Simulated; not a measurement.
# Run report: GaSbP2, geometry relaxation (part 1 of 2)

- system: GaSbP2 (R3m, 4 atoms in the cell)
- method: DFT PBEsol, scalar-relativistic, plane waves, PAW, no spin polarisation

The structure was made by swapping elements on the sites of another compound; it need not be a known phase. It belongs to a series of runs on one base structure; here: In -> Sb on all its sites, cell and atoms relaxed. Figures and captions count atoms from 1; the log counts them from 0 in places.

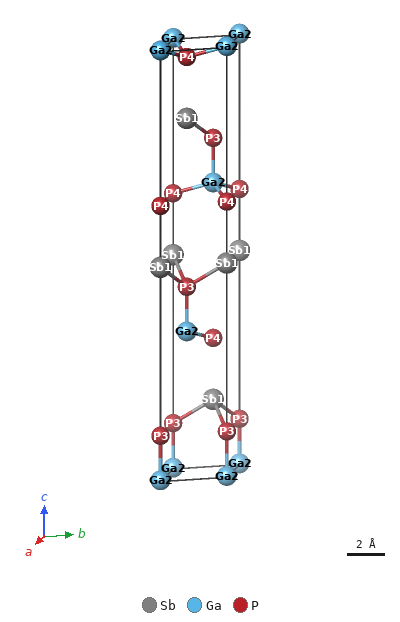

The input geometry (ball-and-stick view of the cell 3 times as large as that of the calculation, set on its symmetry axes, seen slightly off an axis; atoms are numbered from 1 in the order of the input).

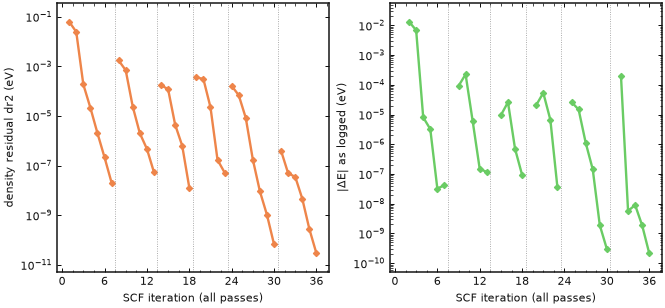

Convergence of the self-consistent field: density residual dr2 and size of the energy change against the SCF iteration. The dotted lines part the SCF passes of the relaxation: geometry steps, rejected trials and re-solves on a re-selected basis. The 6 passes take 5 to 7 iterations each, 36 in all.

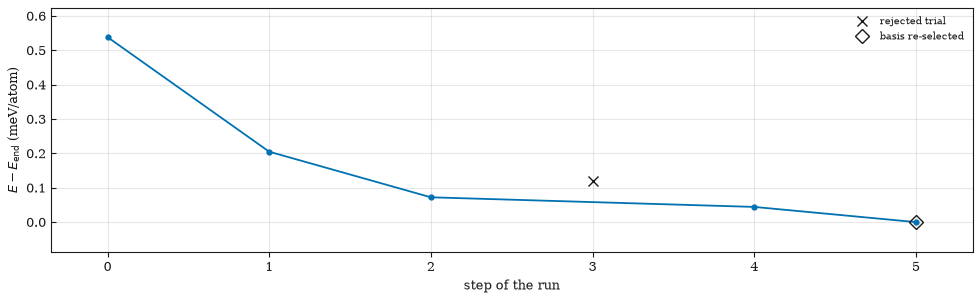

Progress of the relaxation, step by step (the first geometry is step 0 here and step 1 in the log).

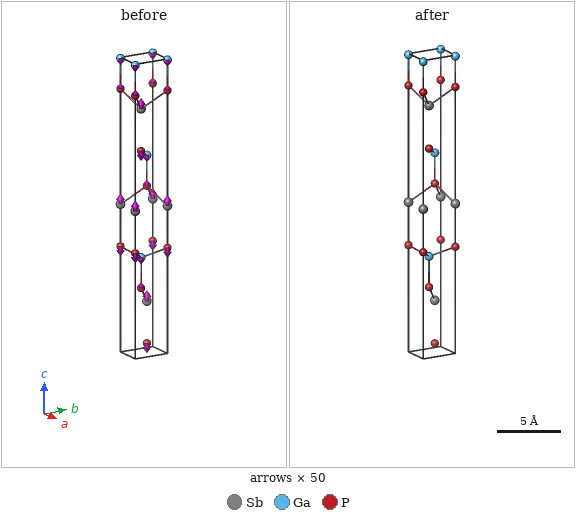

Before (left) and after (right) the relaxation, at one scale (ball-and-stick view of the cell 3 times as large as that of the calculation, set on its symmetry axes, seen slightly off an axis). The pink arrows give the displacements (without the part carried along by the change of the cell), magnified 50 times. Sb1 moves most relative to the cell: 0.018 Å. Largest moves by element: Sb 0.018 Å, P 0.016 Å, Ga 0.011 Å. The volume changes by +0.8 %, with a = b 3.821 → 3.812 Å (−0.2 %), c 23.692 → 23.994 Å (+1.3 %). Among the contacts that change: Ga2–P3 2.460 → 2.471 Å. The space group stays R3m (No. 160). After 4 geometry steps the energy has fallen by 0.5 meV per atom. The largest force component goes from 0.055 to 0.0071 eV/Å. The pressure goes from 0.08 to 0.01 GPa. The line search rejected the trial step at point 3 (counted from 0) and went back. A last SCF at the same geometry on a re-selected plane-wave basis shifts the energy by next to nothing (0.0 meV per atom). (Atoms are counted from 1 in the order of the input.)

The input that produced these results follows, with the program's output.

**Input**
```yaml
crystal:
  lattice:
    - [1.9105124815, 1.1030348954, 7.8974478111]
    - [-1.9105124815, 1.1030348954, 7.8974478111]
    - [0.0, -2.206069791, 7.8974478111]
  atoms:
    - { symbol: Sb, position: [0.4986083874, 0.4986083874, 0.4986083874] }
    - { symbol: Ga, position: [0.0030270458, 0.0030270458, 0.0030270458] }
    - { symbol: P, position: [0.1068492673, 0.1068492673, 0.1068492673] }
    - { symbol: P, position: [0.6415142995, 0.6415142995, 0.6415142995] }
basis:
  ecutwfc: 420
kpoints:
  mp_grid: { grid: [12, 12, 12] }
hamiltonian:
  xc: pbesol
scf:
  occupations: { method: gaussian, width: 0.1 }
output:
  forces: true
  stress: true
  eigenvalues: true
relax:
  adjacent_minimum: "off"
  f_tol: 0.01
  max_steps: 60
  cell: { stress_tol: 0.1 }
```

Run as:
```bash
dft run input.yaml --threads 1 --pin off --max-ram 2560MiB --backend cpu --events-out ev --progress --plain --runs-dir out
```

**Output**
```
basis.fft_grid_basis auto: the FFT boxes are laid along the combinations [[1, 0, -1], [0, 1, -1], [0, 0, 1]] of the cell's own vectors, 3.821, 3.821 and 8.200 Å long. The dense box has 27×27×60 points. Along the cell's own vectors, as sized, it would have 60×60×60, 4.94 times as many. Of the 6 symmetry operations that the crystal satisfies within crystal.symmetry.tolerance (time reversal apart; of a slab, those that keep its plane) the dense box along the cell's own vectors carries 6, and the one as laid loses 4 of those. basis.fft_grid_basis: typed keeps the cell's own vectors: state it where this run's energies or levels are differenced outside the engine with another run's, or held beside a run that keeps those vectors.
Engine: dft, aarch64-unknown-linux-gnu
Pseudopotentials: kind: paw
Pseudopotential: Sb, paw, valence charge 15, recommended cutoff 420 eV (normal), Sb.paw
Pseudopotential: Ga, paw, valence charge 13, recommended cutoff 420 eV (normal), Ga.paw
Pseudopotential: P, paw, valence charge 5, recommended cutoff 420 eV (normal), P.paw
Functional definition: PBEsol
  exchange = pbesol_x
  correlation = pbesol_c
Crystal: 4 atoms, lattice volume = 99.857 Å³
Basis set: ecut = 420 eV, 1953 PW (Γ), FFT grids on a1−a3, a2−a3, a3, exchange–correlation on 54×54×120 points (8 copies of the dense FFT grid, shifted against one another)
Bands: 23, of which v1, the nominal top of the filled ones, is band 19 counted from 1 (18 counted from 0)
Symmetry: 6 space group operations
Space group: R3m (ITA 160), of the structure as read, at distance tolerance 4.6e-5 Å
k-points: 189 of 1728 (time reversal used)
Non-local potential: Sb, projectors of the file, l = 0: 2, l = 1: 2, l = 2: 2, l = 3: 2
Non-local potential: Ga, projectors of the file, l = 0: 2, l = 1: 2, l = 2: 3, l = 3: 1
Non-local potential: P, projectors of the file, l = 0: 2, l = 1: 2, l = 2: 2
PAW form: soft (Blöchl's): semilocal exchange-correlation on the pseudo side does not see the compensation charge
PAW frozen core: Sb, regenerated for the run's functional, and the local potential with it (the file was generated under x = pbe(κ = 0.804, μ = 0.2195149727645171), c = pbe(β = 0.06672455060314922))
PAW frozen core: Ga, regenerated for the run's functional, and the local potential with it (the file was generated under x = pbe(κ = 0.804, μ = 0.2195149727645171), c = pbe(β = 0.06672455060314922))
PAW frozen core: P, regenerated for the run's functional, and the local potential with it (the file was generated under x = pbe(κ = 0.804, μ = 0.2195149727645171), c = pbe(β = 0.06672455060314922))
PAW one-centre angular grid: Sb, 590 points (default); XC on 64 Gauss nodes
PAW one-centre angular grid: Ga, 590 points (default); XC on 64 Gauss nodes
PAW one-centre angular grid: P, 110 points (default); XC on 64 Gauss nodes
Initial density: superposition of atomic densities (neutral atoms: chi_scale 0, normalization atom), corrected by the library's trained network
Initial wavefunctions: pseudopotential atomic-orbital guess
Functional: x = pbesol(κ = 0.804, μ = 0.12345679012345678), c = pbesol(β = 0.046)
SCF iter   1: F=—  HF=-11631.153910 eV  |F-HF|=—  |Δ(HF+E_count)|=         —  Δρ=4.93e-3  dr2=6.32e-2  ethr=1.77e-3  ⟨swp⟩=6.9  Hψ=22417  notcnv=0
preconditioner: auto → LDOS  [metal: Δε(μ)=0.012 eV  Ē_g=11.043 eV  σ=0.100 eV  W_gap=0.07  n_scr=28 (ndim 8)  ℏωp=19.7 eV  f_vac=0.036  D(μ)=0.66/eV (n_scr^D=2)  β→1.0]
SCF iter   2: F=—  HF=-11631.140574 eV  |F-HF|=—  |Δ(HF+E_count)|=   1.33e-2  Δρ=3.16e-3  dr2=2.46e-2  ethr=1.66e-4  ⟨swp⟩=2.9  Hψ=9567  notcnv=0
SCF iter   3: F=—  HF=-11631.133699 eV  |F-HF|=—  |Δ(HF+E_count)|=   6.88e-3  Δρ=3.40e-4  dr2=1.88e-4  ethr=6.48e-5  ⟨swp⟩=2.0  Hψ=5935  notcnv=0
SCF iter   4: F=—  HF=-11631.133691 eV  |F-HF|=—  |Δ(HF+E_count)|=   8.05e-6  Δρ=1.14e-4  dr2=2.15e-5  ethr=4.95e-7  ⟨swp⟩=2.6  Hψ=8204  notcnv=0
SCF iter   5: F=—  HF=-11631.133687 eV  |F-HF|=—  |Δ(HF+E_count)|=   3.24e-6  Δρ=3.08e-5  dr2=2.04e-6  ethr=5.65e-8  ⟨swp⟩=2.5  Hψ=8071  notcnv=0
SCF iter   6: F=—  HF=-11631.133687 eV  |F-HF|=—  |Δ(HF+E_count)|=   3.24e-8  Δρ=1.44e-5  dr2=2.17e-7  ethr=5.38e-9  ⟨swp⟩=2.1  Hψ=7060  notcnv=0
SCF iter   7: F=-11631.133687 eV  HF=-11631.133687 eV  |F-HF|=4.09e-9  |Δ(HF+E_count)|=   4.17e-8  Δρ=4.08e-6  dr2=2.06e-8  ethr=2.63e-10  ⟨swp⟩=7.4  Hψ=20625  notcnv=0
SCF 1 converged in 7 iterations: F = -11631.133687 eV  dr2 = 2.06e-8
  greatest PAW one-centre occupation: 0.997 electrons in one spin orbital (limit 2), on the Sb atom at site 0 (counted from 0), in its partial waves of l = 2
relax step   1: F+E_penalty+E_count = -11631.13368744 eV  Δ(F+E_penalty+E_count) = +0.000e0 eV  max|allowed force component| = 5.526e-2 eV/Å  Δτ_max = 0.0000 Å  P = +0.083 GPa  Ω = 99.857 Å³  (7 SCF iters, dr2 threshold 1.00e-7 eV, accepted)
Crystal: 4 atoms, lattice volume = 100.897 Å³
Basis set: ecut = 420 eV, 1977 PW (Γ), FFT grids on a1−a3, a2−a3, a3, exchange–correlation on 54×54×120 points (8 copies of the dense FFT grid, shifted against one another)
Initial density: handed on by an earlier stage of this run
Initial wavefunctions: those handed on with the density
iter 1 solved again at ethr=4.59e-6 eV; its pass at ethr=3.10e-3 eV (dr2=1.74e-3 eV) is discarded
SCF iter   1: F=—  HF=-11631.135344 eV  |F-HF|=—  |Δ(HF+E_count)|=         —  Δρ=1.51e-3  dr2=1.73e-3  ethr=4.59e-6  ⟨swp⟩=2.1  Hψ=31854  notcnv=0
preconditioner: auto → LDOS  [metal: Δε(μ)=0.031 eV  Ē_g=10.962 eV  σ=0.100 eV  W_gap=0.17  n_scr=28 (ndim 8)  ℏωp=19.6 eV  f_vac=0.042  D(μ)=0.68/eV (n_scr^D=2)  β→1.0]
SCF iter   2: F=—  HF=-11631.135253 eV  |F-HF|=—  |Δ(HF+E_count)|=   9.14e-5  Δρ=6.16e-4  dr2=7.02e-4  ethr=4.56e-6  ⟨swp⟩=2.0  Hψ=7946  notcnv=0
SCF iter   3: F=—  HF=-11631.135027 eV  |F-HF|=—  |Δ(HF+E_count)|=   2.26e-4  Δρ=1.19e-4  dr2=2.38e-5  ethr=1.85e-6  ⟨swp⟩=2.0  Hψ=7568  notcnv=0
SCF iter   4: F=—  HF=-11631.135021 eV  |F-HF|=—  |Δ(HF+E_count)|=   6.06e-6  Δρ=3.00e-5  dr2=2.02e-6  ethr=6.26e-8  ⟨swp⟩=2.2  Hψ=7139  notcnv=0
SCF iter   5: F=—  HF=-11631.135021 eV  |F-HF|=—  |Δ(HF+E_count)|=   1.48e-7  Δρ=1.68e-5  dr2=4.74e-7  ethr=1.05e-9  ⟨swp⟩=9.2  Hψ=22989  notcnv=0
SCF iter   6: F=-11631.135021 eV  HF=-11631.135021 eV  |F-HF|=3.24e-8  |Δ(HF+E_count)|=   1.17e-7  Δρ=5.25e-6  dr2=5.43e-8  ethr=1.05e-9  ⟨swp⟩=5.1  Hψ=16060  notcnv=0
SCF 2 converged in 6 iterations: F = -11631.135021 eV  dr2 = 5.43e-8
relax step   2: F+E_penalty+E_count = -11631.13502067 eV  Δ(F+E_penalty+E_count) = -1.333e-3 eV  max|allowed force component| = 1.147e-1 eV/Å  Δτ_max = 0.0224 Å  P = -0.131 GPa  Ω = 100.897 Å³  energy of the carried Pulay correction = -2.214e-4 eV  (6 SCF iters, dr2 threshold 4.00e-7 eV, accepted)
Crystal: 4 atoms, lattice volume = 100.685 Å³
Basis set: ecut = 420 eV, 1971 PW (Γ), FFT grids on a1−a3, a2−a3, a3, exchange–correlation on 54×54×120 points (8 copies of the dense FFT grid, shifted against one another)
iter 1 solved again at ethr=4.46e-7 eV; its pass at ethr=3.10e-3 eV (dr2=1.70e-4 eV) is discarded
SCF iter   1: F=—  HF=-11631.135589 eV  |F-HF|=—  |Δ(HF+E_count)|=         —  Δρ=2.91e-4  dr2=1.74e-4  ethr=4.46e-7  ⟨swp⟩=3.0  Hψ=25194  notcnv=0
preconditioner: auto → LDOS  [metal: Δε(μ)=0.032 eV  Ē_g=10.976 eV  σ=0.100 eV  W_gap=0.18  n_scr=28 (ndim 8)  ℏωp=19.6 eV  f_vac=0.039  D(μ)=0.68/eV (n_scr^D=2)  β→1.0]
SCF iter   2: F=—  HF=-11631.135579 eV  |F-HF|=—  |Δ(HF+E_count)|=   9.53e-6  Δρ=1.77e-4  dr2=1.21e-4  ethr=4.46e-7  ⟨swp⟩=2.0  Hψ=7008  notcnv=0
SCF iter   3: F=—  HF=-11631.135553 eV  |F-HF|=—  |Δ(HF+E_count)|=   2.60e-5  Δρ=3.83e-5  dr2=4.48e-6  ethr=3.18e-7  ⟨swp⟩=2.8  Hψ=7485  notcnv=0
SCF iter   4: F=—  HF=-11631.135552 eV  |F-HF|=—  |Δ(HF+E_count)|=   7.05e-7  Δρ=1.13e-5  dr2=6.32e-7  ethr=1.18e-8  ⟨swp⟩=2.6  Hψ=7734  notcnv=0
SCF iter   5: F=-11631.135552 eV  HF=-11631.135552 eV  |F-HF|=1.45e-9  |Δ(HF+E_count)|=   9.29e-8  Δρ=3.19e-6  dr2=1.31e-8  ethr=1.05e-9  ⟨swp⟩=7.2  Hψ=18783  notcnv=0
SCF 3 converged in 5 iterations: F = -11631.135552 eV  dr2 = 1.31e-8
relax step   3: F+E_penalty+E_count = -11631.13555222 eV  Δ(F+E_penalty+E_count) = -5.315e-4 eV  max|allowed force component| = 3.223e-2 eV/Å  Δτ_max = 0.0059 Å  P = -0.010 GPa  Ω = 100.685 Å³  energy of the carried Pulay correction = -1.764e-4 eV  (5 SCF iters, dr2 threshold 4.00e-7 eV, accepted)
Crystal: 4 atoms, lattice volume = 100.755 Å³
iter 1 solved again at ethr=9.27e-7 eV; its pass at ethr=3.10e-3 eV (dr2=3.52e-4 eV) is discarded
```

The PBEsol cell relaxation behind this (4 atoms in its input) needed 5.2 min (wall time) on one thread of Arm Neoverse V1, with a peak memory of 0.64 GiB. The host was shared with other jobs. The program was a development build.
